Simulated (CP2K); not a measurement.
# NClO (nitrosyl chloride): B3LYP/6-31G(d) (spherical functions)

What is the vertical ionisation energy of NClO (nitrosyl chloride) at B3LYP/6-31G* (spherical functions)? 

The results are computed with CP2K 2026.2.

7 further runs of the same task are left out: 7 that didn't finish.

**Experimental background.**

NIST CCCBDB quotes, for the gas: dipole moment 1.9 D.

The results are compared with them further down.

### 1 The structure to begin with

NClO has 3 atoms, charge 0, and is taken as a singlet. SMILES: `O=NCl`. Geometry: relaxed at PBE0-D4/def2-TZVP.

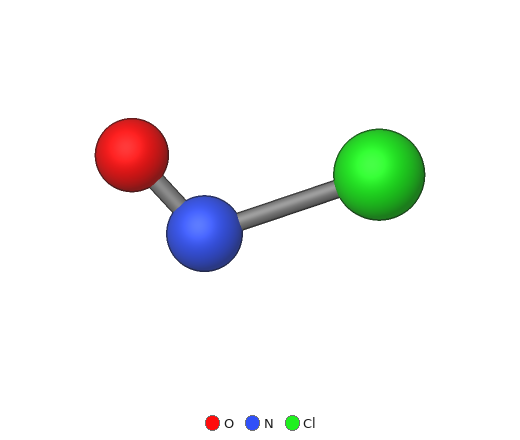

Viewed from a chosen angle; oxygen red, nitrogen blue, chlorine green.

### 2 The energy at B3LYP/6-31G(d) (spherical functions)

molecule.inp reads:

```
&GLOBAL
  PROJECT_NAME molecule
  RUN_TYPE ENERGY
  PRINT_LEVEL MEDIUM
&END GLOBAL
&FORCE_EVAL
  METHOD QUICKSTEP
  &DFT
    BASIS_SET_FILE_NAME ./6_31gs.basis
    POTENTIAL_FILE_NAME POTENTIAL
    CHARGE 0
    MULTIPLICITY 1
    &QS
      METHOD GAPW
      EPS_DEFAULT 1.0E-10
    &END QS
    &MGRID
      CUTOFF 280
      REL_CUTOFF 50
      NGRIDS 4
    &END MGRID
    &POISSON
      PERIODIC NONE
      POISSON_SOLVER MULTIPOLE
    &END POISSON
    &SCF
      SCF_GUESS ATOMIC
      EPS_SCF 1.0E-07
      MAX_SCF 150
      ADDED_MOS 5
      &DIAGONALIZATION
        ALGORITHM STANDARD
      &END DIAGONALIZATION
      &MIXING
        METHOD DIRECT_P_MIXING
        ALPHA 0.4
      &END MIXING
    &END SCF
    &XC
      &XC_FUNCTIONAL
        &HYB_GGA_XC_B3LYP
        &END HYB_GGA_XC_B3LYP
      &END XC_FUNCTIONAL
      &HF
        FRACTION 0.2
        &SCREENING
          EPS_SCHWARZ 1.0E-10
          SCREEN_ON_INITIAL_P F
        &END SCREENING
        &INTERACTION_POTENTIAL
          POTENTIAL_TYPE COULOMB
        &END INTERACTION_POTENTIAL
        &MEMORY
          MAX_MEMORY 1050
        &END MEMORY
      &END HF
    &END XC
    &PRINT
      &MOMENTS
        PERIODIC F
        REFERENCE COM
        MAX_MOMENT 1
      &END MOMENTS
      &MO ON
        ENERGIES T
        OCCUPATION_NUMBERS T
        NDIGITS 6
        &EACH
          QS_SCF 0
        &END EACH
        ADD_LAST NUMERIC
      &END MO
      &LOWDIN ON
      &END LOWDIN
      &HIRSHFELD OFF
      &END HIRSHFELD
    &END PRINT
  &END DFT
  &SUBSYS
    &CELL
      ABC [angstrom] 9.1 8.5 8
      PERIODIC NONE
    &END CELL
    &COORD
      O      1.000080    -0.338330     0.513880
      N      0.052050    -0.599550    -0.035840
      Cl    -1.052130     0.937900    -0.478040
    &END COORD
    &TOPOLOGY
      &CENTER_COORDINATES
      &END CENTER_COORDINATES
    &END TOPOLOGY
    &KIND O
      BASIS_SET 6-31Gs
      POTENTIAL ALL
      LEBEDEV_GRID 194
      RADIAL_GRID 100
    &END KIND
    &KIND N
      BASIS_SET 6-31Gs
      POTENTIAL ALL
      LEBEDEV_GRID 194
      RADIAL_GRID 100
    &END KIND
    &KIND Cl
      BASIS_SET 6-31Gs
      POTENTIAL ALL
      LEBEDEV_GRID 194
      RADIAL_GRID 100
    &END KIND
  &END SUBSYS
&END FORCE_EVAL
```

The run is started by

```sh
$ OMP_NUM_THREADS=1 cp2k.psmp -i molecule.inp > molecule.out 2>&1
```

The log of the run:

```text
CP2K| version string:                                       CP2K version 2026.2
[...]
 GLOBAL| Method name                                                        CP2K
[...]
 GLOBAL| Run type                                                         ENERGY
[...]
 DFT| Spin restricted Kohn-Sham (RKS) calculation                            RKS
 DFT| Multiplicity                                                             1
[...]
 DFT| Charge                                                                   0
[...]
 FUNCTIONAL| HYB_GGA_XC_B3LYP:
[...]
 QS| Method:                                                                GAPW
[...]
 QS| Density cutoff [a.u.]:                                                140.0
[...]
 QS| Relative density cutoff [a.u.]:                                        25.0
[...]
                             - Atoms:                                          3
[...]
                             - Spherical basis functions:                     46
[...]
 Number of electrons:                                                         32
[...]
     1 P_Mix/Diag. 0.40E+00    2.2     0.34577998      -590.4819395975 -5.90E+02
[...]
    18 DIIS/Diag.  0.55E-07    0.8     0.00000003      -590.0777245955  3.41E-13
  *** SCF run converged in    18 steps ***
[...]
  Overlap energy of the core charge distribution:               0.00000059047285
  Self energy of the core charge distribution:               -319.55212336776242
  Core Hamiltonian energy:                                   -279.71494418892718
  Hartree energy:                                              56.14802008394142
  Exchange-correlation energy:                                 -7.76809359154587
  Hartree-Fock Exchange energy:                                -8.43728993306796
[...]
                     Mulliken Population Analysis
 #  Atom  Element  Kind  Atomic population                           Net charge
       1     O        1          8.034548                             -0.034548
       2     N        2          6.853421                              0.146579
       3     Cl       3         17.112030                             -0.112030
 # Total charge                             32.000000                  0.000000
[...]
  Dipole moment [Debye]
    X=  0.1330396E+01 Y= -0.1189921E+01 Z=  0.6078637E+00  Total=      1.8855669
 ENERGY| Total FORCE_EVAL ( QS ) energy [hartree]           -590.077724595460381
[...]
```

It took 17 s on 1 thread of Intel Xeon 6975P-C (Granite Rapids), shared host; peak memory 0.46 GiB.

### 3 The doublet cation, same level

molecule.xyz reads:

```xyz
3

O      1.000080    -0.338330     0.513880
N      0.052050    -0.599550    -0.035840
Cl    -1.052130     0.937900    -0.478040
```

qs.inp reads:

```
&GLOBAL
 PROJECT_NAME qs
 RUN_TYPE ENERGY
 PRINT_LEVEL MEDIUM
&END GLOBAL

&FORCE_EVAL
 METHOD QUICKSTEP
 &DFT
  BASIS_SET_FILE_NAME ./6_31gs.basis
  POTENTIAL_FILE_NAME POTENTIAL
  CHARGE 1
  MULTIPLICITY 2
  UKS T
  ! Quickstep
  &QS
   METHOD GAPW
   EPS_DEFAULT 1.0E-10
  &END QS
  ! plane-wave cutoff in Ry
  &MGRID
   CUTOFF 280
   REL_CUTOFF 50
   NGRIDS 4
  &END MGRID
  ! no periodic images
  &POISSON
   PERIODIC NONE
   POISSON_SOLVER MULTIPOLE
  &END POISSON
  &SCF
   SCF_GUESS ATOMIC
   EPS_SCF 1.0E-06
   MAX_SCF 40
   &OT ON
    MINIMIZER CG
    PRECONDITIONER FULL_ALL
   &END OT
   &OUTER_SCF
    EPS_SCF 1.0E-06
    MAX_SCF 5
   &END OUTER_SCF
  &END SCF
  ! functional
  &XC
   &XC_FUNCTIONAL
    &HYB_GGA_XC_B3LYP
    &END HYB_GGA_XC_B3LYP
   &END XC_FUNCTIONAL
   &HF
    FRACTION 0.2
    &SCREENING
     EPS_SCHWARZ 1.0E-10
     SCREEN_ON_INITIAL_P F
    &END SCREENING
    &INTERACTION_POTENTIAL
     POTENTIAL_TYPE COULOMB
    &END INTERACTION_POTENTIAL
    &MEMORY
     MAX_MEMORY 1050
    &END MEMORY
   &END HF
  &END XC
  ! extra output
  &PRINT
   &MOMENTS
    PERIODIC F
    REFERENCE COM
    MAX_MOMENT 1
   &END MOMENTS
   &MO_CUBES
    NLUMO 5
    NHOMO -1
    WRITE_CUBE F
   &END MO_CUBES
   &LOWDIN ON
   &END LOWDIN
   &HIRSHFELD OFF
   &END HIRSHFELD
  &END PRINT
 &END DFT
 ! atoms, cell and kinds
 &SUBSYS
  &CELL
   ABC [angstrom] 9.1 8.5 8
   PERIODIC NONE
  &END CELL
  &TOPOLOGY
   COORD_FILE_NAME molecule.xyz
   COORD_FILE_FORMAT XYZ
   &CENTER_COORDINATES
   &END CENTER_COORDINATES
  &END TOPOLOGY
  &KIND O
   BASIS_SET 6-31Gs
   POTENTIAL ALL
   LEBEDEV_GRID 194
   RADIAL_GRID 100
  &END KIND
  &KIND N
   BASIS_SET 6-31Gs
   POTENTIAL ALL
   LEBEDEV_GRID 194
   RADIAL_GRID 100
  &END KIND
  &KIND Cl
   BASIS_SET 6-31Gs
   POTENTIAL ALL
   LEBEDEV_GRID 194
   RADIAL_GRID 100
  &END KIND
 &END SUBSYS
&END FORCE_EVAL
```

The run is started by

```sh
$ OMP_NUM_THREADS=1 cp2k.psmp -i qs.inp -o qs.out
```

The log of the run:

```text
CP2K| version string:                                       CP2K version 2026.2
[...]
 GLOBAL| Method name                                                        CP2K
[...]
 GLOBAL| Run type                                                         ENERGY
[...]
 DFT| Spin unrestricted (spin-polarized) Kohn-Sham calculation               UKS
 DFT| Multiplicity                                                             2
[...]
 DFT| Charge                                                                   1
[...]
 FUNCTIONAL| HYB_GGA_XC_B3LYP:
[...]
 QS| Method:                                                                GAPW
[...]
 QS| Density cutoff [a.u.]:                                                140.0
[...]
 QS| Relative density cutoff [a.u.]:                                        25.0
[...]
                             - Atoms:                                          3
[...]
                             - Spherical basis functions:                     46
[...]
 Number of electrons:                                                         16
[...]
     1 OT CG       0.15E+00    3.0     0.31111472      -559.9609543719 -5.60E+02
[...]
    34 OT CG       0.39E+00    1.6     0.00000095      -589.6619852433 -2.64E-10
  *** SCF run converged in    34 steps ***
[...]
  Overlap energy of the core charge distribution:               0.00000059047285
  Self energy of the core charge distribution:               -319.55212336776242
  Core Hamiltonian energy:                                   -280.23883712267400
  Hartree energy:                                              56.70200152233986
  Exchange-correlation energy:                                 -7.44789891432227
  Hartree-Fock Exchange energy:                                -8.36240389302712
[...]
                     Mulliken Population Analysis
 #  Atom  Element  Kind  Atomic population (alpha,beta) Net charge  Spin moment
       1     O        1         4.010568     3.796200     0.193232     0.214368
       2     N        2         3.409559     3.266559     0.323882     0.143001
       3     Cl       3         8.579872     7.937241     0.482887     0.642631
 # Total charge and spin       16.000000    15.000000     1.000000     1.000000
[...]
  Dipole moment [Debye]
    X=  0.9961413E+00 Y= -0.8985974E+00 Z=  0.4542875E+00  Total=      1.4163869
[...]
 HOMO - LUMO gap [eV] :    2.383073
 ENERGY| Total FORCE_EVAL ( QS ) energy [hartree]           -589.661985243300705
[...]
```

It took 2.6 min on 1 thread of Intel Xeon 6975P-C (Granite Rapids), shared host; peak memory 0.54 GiB.

### 4 Outcome

At B3LYP/6-31G* (spherical functions):

| quantity | value |
| --- | --- |
| singlet NClO: total energy | -590.07772 Eh |
| singlet NClO: dipole moment | 1.89 D |
| singlet NClO: HOMO energy | -8.20 eV |
| singlet NClO: LUMO energy | -3.74 eV |
| singlet NClO: HOMO–LUMO gap | 4.47 eV |
| doublet cation: total energy | -589.66199 Eh |
| doublet cation: HOMO energy (highest over α and β) | -16.79 eV |
| doublet cation: LUMO energy (lowest over α and β) | -14.40 eV |
| doublet cation: ⟨S²⟩ | 0.767 |
| vertical ionisation energy (to the doublet cation) | 11.313 eV |

In words: Removing an electron at fixed nuclei costs 11.31 eV (1092 kJ/mol). The negative HOMO energy of the first species, 8.20 eV, lies 3.11 eV below that difference. At B3LYP/6-31G*: The measured dipole moment is 1.90 D (NIST CCCBDB); the computed value is 0.01 D (0.8 %) too low.
